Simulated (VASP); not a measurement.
## BN: cell size against the level of theory

Aim: relax BN at several levels and hold each cell against experiment. The levels: PBE, LDA, r2SCAN and PBE + D3(BJ). LASPH is on for some levels and off for others; the table marks which. The start is a cell from a database of measured crystal structures.

Main program and level: VASP 6.6.1; PBE; plane waves and PAW (B, N), in the first sound run; inputs show where later runs differ.

Experimental background.

“Anisotropic thermo-mechanical response of layered hexagonal boron nitride and black phosphorus: application as a simultaneous pressure and temperature sensor” (2023, arxiv:2307.07533) reports for BN, hexagonal layered, AA' stacking, by synchrotron powder XRD, Le Bail (commercial high-purity powder, 300 K): lattice constant a (a at 300 K) 2.5069 ± 0.0002 Å [300 K value from polynomial fit to temperature-dependent data]; lattice constant c (c at 300 K) 6.6706 ± 0.0007 Å [300 K value from linear fit to temperature-dependent data].

The database entry behind the starting cell differs from later determinations by our own check (about 0.3 % short, minor phase), so it need not match the best structure at ambient conditions.

### 1. The starting structure

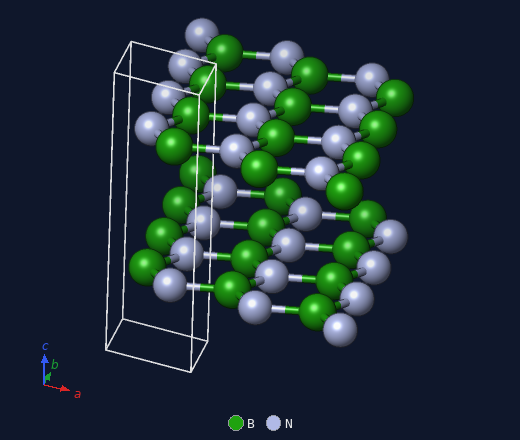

The starting structure, seen slightly off an axis (boron green, nitrogen light blue). 3×4×1 cells are drawn.

As a file:

```cif
data_structure
_symmetry_space_group_name_H-M 'P6_3/mmc'
_symmetry_Int_Tables_number 194
_cell_length_a 2.4982
_cell_length_b 2.4982
_cell_length_c 6.6357
_cell_angle_alpha 90.000
_cell_angle_beta 90.000
_cell_angle_gamma 120.000
_cell_volume 35.87
loop_
_atom_site_label
_atom_site_type_symbol
_atom_site_symmetry_multiplicity
_atom_site_Wyckoff_symbol
_atom_site_fract_x
_atom_site_fract_y
_atom_site_fract_z
_atom_site_occupancy
B1 B 2 c 0.33333 0.66667 0.25000 1
N1 N 2 d 0.33333 0.66667 0.75000 1
```

### 2. Relaxation with PBE

Properties are meant for the cell that this level of theory prefers, so cell and atoms are relaxed first (ISIF = 3) until forces and stress are small; EDIFFG sets the threshold. PBE, the usual starting point, adds the gradient of the density.

INCAR

```
SYSTEM = BN
PREC = Accurate
ENCUT = 560
EDIFF = 1E-06
NELM = 100
ISMEAR = -1
SIGMA = 0.05
LREAL = .FALSE.
ALGO = Normal
GGA = PE
NBANDS = 14
LORBIT = 11
LWAVE = .FALSE.
LCHARG = .FALSE.
KPAR = 2
IBRION = 2
NSW = 60
ISIF = 3
EDIFFG = -0.01
```

POSCAR

```
BN
1.0
    2.4982400000      0.0000000000      0.0000000000
   -1.2491200000      2.1635393048      0.0000000000
    0.0000000000      0.0000000000      6.6357000000
B N
2 2
Direct
    0.3333333333      0.6666666667      0.2500000000
    0.6666666667      0.3333333333      0.7500000000
    0.3333333333      0.6666666667      0.7500000000
    0.6666666667      0.3333333333      0.2500000000
```

KPOINTS

```
Automatic mesh
0
Gamma
10 10 4
0 0 0
```

PAW data sets: B and N (PBE family, release 64).

On the command line:

```
$ mpirun -np 2 vasp_std
```

The program printed:

```text
[banner, memory and clock lines left out]
running    2 mpi-ranks, on    1 nodes
 distrk:  each k-point on    1 cores,    2 groups
 distr:  one band on    1 cores,    1 groups

 POSCAR found type information on POSCAR B N
 POSCAR found :  2 types and       4 ions
 LDA part: xc-table for (Slater+PW92), standard interpolation
 POSCAR, INCAR and KPOINTS ok, starting setup
 FFT: planning ... GRIDC
 FFT: planning ... GRID_SOFT
 FFT: planning ... GRID
 WAVECAR not read
 entering main loop
       N       E                     dE             d eps       ncg     rms          rms(c)
DAV:   1     0.594637342062E+02    0.59464E+02   -0.84359E+03  1176   0.112E+03
DAV:   2    -0.348635794644E+02   -0.94327E+02   -0.84524E+02  1608   0.256E+02
DAV:   3    -0.387235130325E+02   -0.38599E+01   -0.38359E+01  1554   0.536E+01
DAV:   4    -0.387549856369E+02   -0.31473E-01   -0.31458E-01  1380   0.516E+00
DAV:   5    -0.387553502337E+02   -0.36460E-03   -0.36457E-03  1548   0.543E-01    0.113E+01
DAV:   6    -0.355128490810E+02    0.32425E+01   -0.63856E+00  1428   0.206E+01    0.509E+00
DAV:   7    -0.352227946996E+02    0.29005E+00   -0.54715E-01  1488   0.610E+00    0.315E+00
DAV:   8    -0.351456526423E+02    0.77142E-01   -0.26510E-01  1404   0.367E+00    0.445E-01
DAV:   9    -0.351416283971E+02    0.40242E-02   -0.15607E-02  1308   0.106E+00    0.193E-01
DAV:  10    -0.351425532303E+02   -0.92483E-03   -0.12405E-03  1368   0.292E-01    0.341E-02
DAV:  11    -0.351426577849E+02   -0.10455E-03   -0.11822E-04  1410   0.957E-02    0.250E-02
DAV:  12    -0.351426645549E+02   -0.67701E-05   -0.28692E-05  1326   0.427E-02    0.361E-03
DAV:  13    -0.351426646799E+02   -0.12493E-06   -0.94516E-07  1152   0.804E-03
   1 F= -.35142665E+02 E0= -.35142665E+02  d E =-.351427E+02
 curvature:   0.00 expect dE= 0.000E+00 dE for cont linesearch  0.000E+00
 trial: gam= 0.00000 g(F)=  0.120E-46 g(S)=  0.531E-01 ort = 0.000E+00 (trialstep = 0.100E+01)
 search vector abs. value=  0.531E-01
 bond charge predicted
       N       E                     dE             d eps       ncg     rms          rms(c)
DAV:   1    -0.351811720623E+02   -0.38508E-01   -0.15038E+00  1344   0.116E+01    0.170E+00
DAV:   2    -0.351286153293E+02    0.52557E-01   -0.11343E-01  1398   0.298E+00    0.524E-01
DAV:   3    -0.351269892961E+02    0.16260E-02   -0.13665E-02  1380   0.883E-01    0.189E-01
DAV:   4    -0.351264122968E+02    0.57700E-03   -0.81792E-04  1410   0.264E-01    0.951E-02
DAV:   5    -0.351262760262E+02    0.13627E-03   -0.19020E-04  1362   0.110E-01    0.364E-02
DAV:   6    -0.351262694299E+02    0.65962E-05   -0.18951E-05  1530   0.415E-02    0.523E-03
DAV:   7    -0.351262695143E+02   -0.84369E-07   -0.90306E-07   684   0.851E-03
   2 F= -.35126270E+02 E0= -.35126270E+02  d E =0.163952E-01
[...]
3 F= -.35152517E+02 E0= -.35152517E+02  d E =-.985259E-02
[...]
4 F= -.35156731E+02 E0= -.35156731E+02  d E =-.421375E-02
[...]
5 F= -.35167380E+02 E0= -.35167380E+02  d E =-.148632E-01
[...]
6 F= -.35181282E+02 E0= -.35181282E+02  d E =-.287651E-01
[...]
7 F= -.35183898E+02 E0= -.35183898E+02  d E =-.313812E-01
 curvature:  -3.83 expect dE=-0.240E-02 dE for cont linesearch -0.199E-02
 ZBRENT: bracketing found
 ZBRENT: interpolating
 opt :  14.3834  next Energy=   -35.188044 (dE=-0.355E-01)
 bond charge predicted
       N       E                     dE             d eps       ncg     rms          rms(c)
DAV:   1    -0.353965430976E+02   -0.21264E+00   -0.64109E+00  1194   0.200E+01    0.221E+00
DAV:   2    -0.352290113674E+02    0.16753E+00   -0.21893E-01  1278   0.396E+00    0.929E-01
DAV:   3    -0.351920449258E+02    0.36966E-01   -0.67518E-02  1434   0.187E+00    0.354E-01
DAV:   4    -0.351872913664E+02    0.47536E-02   -0.86656E-03  1440   0.771E-01    0.122E-01
DAV:   5    -0.351869079792E+02    0.38339E-03   -0.16888E-03  1476   0.323E-01    0.710E-02
DAV:   6    -0.351869232734E+02   -0.15294E-04   -0.17035E-04  1260   0.126E-01    0.784E-03
DAV:   7    -0.351869292186E+02   -0.59452E-05   -0.93009E-06  1434   0.262E-02    0.442E-03
DAV:   8    -0.351869311694E+02   -0.19508E-05   -0.19385E-06  1222   0.102E-02    0.260E-03
DAV:   9    -0.351869310791E+02    0.90260E-07   -0.12265E-07   786   0.291E-03
   8 F= -.35186931E+02 E0= -.35186931E+02  d E =-.344138E-01
 curvature:  -7.95 expect dE=-0.113E-03 dE for cont linesearch -0.477E-04
 trial: gam=-0.01697 g(F)=  0.376E-46 g(S)=  0.142E-04 ort = 0.182E-03 (trialstep = 0.358E+01)
 search vector abs. value=  0.959E-05
 reached required accuracy - stopping structural energy minimisation
```

Wall time 27 s (2 MPI ranks of Intel Xeon 6975P-C (Granite Rapids), shared host); peak memory 0.3 GiB.

Lines that name or quote the potential files are left out of all logs, and their timing lines are given in words.

Parts of OUTCAR (step 2):

```text
ion  position               nearest neighbor table
   1  0.333  0.667  0.250-   4 1.44   4 1.44   4 1.44
   2  0.667  0.333  0.750-   3 1.44   3 1.44   3 1.44
   3  0.333  0.667  0.750-   2 1.44   2 1.44   2 1.44
   4  0.667  0.333  0.250-   1 1.44   1 1.44   1 1.44

  LATTYP: Found a hexagonal cell.
 ALAT       =     2.4982400000
 C/A-ratio  =     2.6561499296

 Subroutine GETGRP returns: Found 24 space group operations
 (whereof 12 operations were pure point group operations)

The static configuration has the point symmetry D_3d.
 The point group associated with its full space group is D_6h.

 Found     42 irreducible k-points:

   k-points           NKPTS =     42   k-points in BZ     NKDIM =     42   number of bands    NBANDS=     14

   dimension x,y,z NGX =    20 NGY =   20 NGZ =   54
   dimension x,y,z NGXF=    40 NGYF=   40 NGZF=  108

   ENCUT  =  560.0 eV  41.16 Ry    6.42 a.u.   4.82  4.82 12.80*2*pi/ulx,y,z

   NELECT =      16.0000    total number of electrons

 k-points in reciprocal lattice and weights: Automatic mesh
   0.00000000  0.00000000  0.00000000       0.003
   0.10000000  0.00000000  0.00000000       0.015
   0.20000000  0.00000000  0.00000000       0.015
   0.30000000  0.00000000  0.00000000       0.015
   0.40000000 -0.00000000  0.00000000       0.015
   0.50000000  0.00000000  0.00000000       0.007
   0.10000000  0.10000000  0.00000000       0.015
   0.20000000  0.10000000  0.00000000       0.030
   0.30000000  0.10000000  0.00000000       0.030
[...]
0.40000000  0.20000000  0.50000000       0.015
   0.30000000  0.30000000  0.50000000       0.015

 average (electrostatic) potential at core
       1 -29.9295       2 -29.9295       3 -65.8245       4 -65.8245

 E-fermi :   2.3976

 k-point     1 :       0.0000    0.0000    0.0000
  band No.  band energies     occupation
    ...
      4      -3.1946      2.00000
      5       0.0341      2.00000
      6       0.0341      2.00000
      7       0.0451      2.00000
      8       0.0451      2.00000
      9       6.0933      0.00000
     10      10.3525      0.00000
     11      12.8761      0.00000
     12      12.8761      0.00000
     13      12.9227      0.00000
    ...

 k-point     2 :       0.1000    0.0000    0.0000
  band No.  band energies     occupation
    ...
      4      -2.9490      2.00000
      5      -0.7494      2.00000
      6      -0.7445      2.00000
      7      -0.3265      2.00000
      8      -0.3132      2.00000
      9       6.4385      0.00000
     10      10.3785      0.00000
     11      12.4885      0.00000
     12      12.8013      0.00000
     13      13.4453      0.00000
    ...

 k-point     3 :       0.2000    0.0000    0.0000
  band No.  band energies     occupation
    ...
      4      -2.6177      2.00000
      5      -2.6076      2.00000
      6      -2.2321      2.00000
      7      -1.1378      2.00000
      8      -1.1209      2.00000
      9       7.3476      0.00000
     10      10.1675      0.00000
     11      11.7219      0.00000
     12      12.0412      0.00000
     13      12.5982      0.00000
    ...

  Total        0.0182782      0.0182782      0.0225371      0.0000000      0.0000000      0.0000000
  in kB        0.7203006      0.7203006      0.8881359      0.0000000      0.0000000      0.0000000
  external PRESSURE =       0.7762457 kB  Pullay stress =       0.0000000 kB

  energy-cutoff  :      560.00
  volume of cell :       40.66
      direct lattice vectors                 reciprocal lattice vectors
     2.512461183  0.000000000  0.000000000     0.398016099  0.229794702 -0.000000000
    -1.256230591  2.175855210 -0.000000000     0.000000000  0.459589404 -0.000000000
     0.000000000  0.000000000  7.437042598     0.000000000  0.000000000  0.134462051

 POSITION                                       TOTAL-FORCE (eV/Angst)
 -----------------------------------------------------------------------------------
     -0.00000      1.45057      1.85926        -0.000000     -0.000000     -0.000000
      1.25623      0.72529      5.57778         0.000000      0.000000      0.000000
     -0.00000      1.45057      5.57778        -0.000000     -0.000000      0.000000
      1.25623      0.72529      1.85926         0.000000      0.000000      0.000000
 -----------------------------------------------------------------------------------
    total drift:                                0.000000     -0.000000      0.000000

  FREE ENERGIE OF THE ION-ELECTRON SYSTEM (eV)
  ---------------------------------------------------
  free  energy   TOTEN  =       -35.1869310791 eV

  energy  without entropy=      -35.1869310791  energy(sigma->0) =      -35.18693108

 reached required accuracy - stopping structural energy minimisation

 total charge
# of ion       s       p       d       tot
------------------------------------------
    1        0.740   1.413   0.000   2.153
    2        0.740   1.413   0.000   2.153
    3        1.225   2.783   0.000   4.008
    4        1.225   2.783   0.000   4.008
--------------------------------------------------
tot          3.930   8.392   0.000  12.322

[... 3 further parts left out ...]
```

CONTCAR:

```
BN
   1.00000000000000
     2.5124611826947731    0.0000000000000000    0.0000000000000000
    -1.2562305913473866    2.1758552102863455   -0.0000000000000000
     0.0000000000000000    0.0000000000000000    7.4370425976841767
  B               N
     2     2
Direct
     0.3333333332999970    0.6666666667000030    0.2500000000000000
     0.6666666667000030    0.3333333332999970    0.7500000000000000
     0.3333333332999970    0.6666666667000030    0.7500000000000000
     0.6666666667000030    0.3333333332999970    0.2500000000000000
```

The gap is read on the k-mesh alone, so it is an upper bound where the band edges lie off the mesh. The bonds form layers, held to each other by dispersion, which PBE lacks, so the spacing between them is unreliable. After so large a change of volume the plane waves of the start cell no longer fit, so the final stress carries a basis-set error. The run keeps the 24 symmetry operations of its start, so it cannot find a distortion of lower symmetry.

Step by step:

```csv
step,energy less that of the first step (eV),largest force (eV/Å),pressure (GPa),volume (Å³)
1,0.0000,0.0000,5.16,35.87
2,0.0164,0.0000,-6.60,37.39
3,-0.0099,0.0000,0.46,36.44
4,-0.0141,0.0000,0.41,36.69
5,-0.0247,0.0000,0.33,37.46
6,-0.0386,0.0000,0.21,39.01
7,-0.0412,0.0000,-0.09,42.09
8,-0.0443,0.0000,0.08,40.66
```

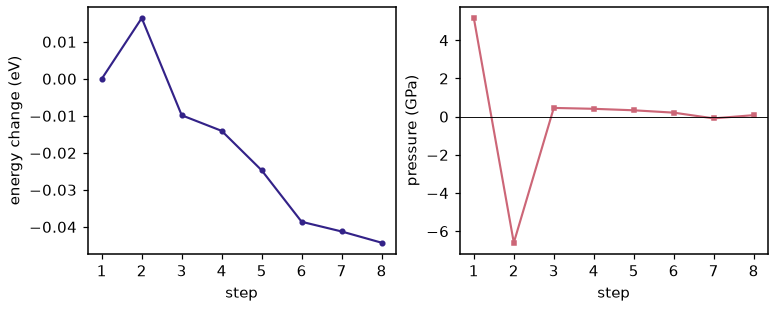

Energy and pressure along the relaxation.

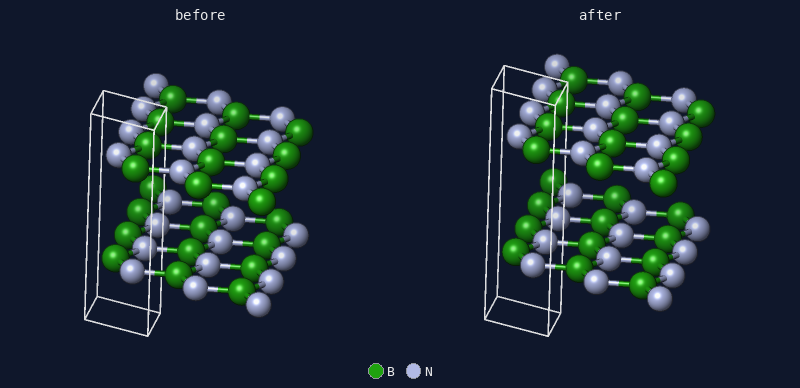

Before and after, at one scale.

```csv
cell as run,before,after,change
a (Å),2.498,2.512,+0.6 %
b (Å),2.498,2.512,+0.6 %
c (Å),6.636,7.437,+12.1 %
volume (Å³/atom),8.97,10.16,+13.4 %
```

Final coordinates:

```xyz
4
Lattice="2.5125 0.0000 0.0000 -1.2562 2.1759 0.0000 0.0000 0.0000 7.4370" Properties=species:S:1:pos:R:3 pbc="T T T"
B     0.0000    1.4506    1.8593
B     1.2562    0.7253    5.5778
N     0.0000    1.4506    5.5778
N     1.2562    0.7253    1.8593
```

Numbers from this step:

```yaml
electrons: 16
bands: 14
irreducible_k_points: 42
symmetry_operations: 24
free_energy_toten: -35.19 eV
fermi_energy: 2.398 eV
pressure: 0.07762 GPa
metallic: no
valence_top_at_k: 0.3, 0.3, 0
conduction_bottom_at_k: 0.5, 0, 0
least_direct_gap_at_k: 0.3, 0.3, 0
scf_cycles_over_all_ionic_steps: 68
gap_on_the_k_mesh: 4.468 eV
least_direct_gap_on_the_k_mesh: 4.818 eV
```

It ends with forces that vanish by symmetry and a pressure of 0.08 GPa. The volume lies +13.4 % from that of the database's start. That is far more than a functional's usual error. The conventional cell has a = 2.512 and c = 7.437 Å.

[end of part 1 of 2]

[Lines on the potential files, build, host, timing and source positions are cut from VASP's logs without a mark.]

[Logs are printed without paths, hosts, clocks, repeated set-up lines and the standing remarks that a program may print on its own settings, such as how far it seeks lower states.]

[Hosts, paths, dates, database ids (printed as entryN), source tags and the programs' standing remarks are cut or masked in the printed files.]

[A measured line is paired with the nearest computed mode of its activity, which favours agreement.]

[In band tables of VASP the shares of atoms and orbitals are scaled to a sum of 1 inside the atoms' spheres.]
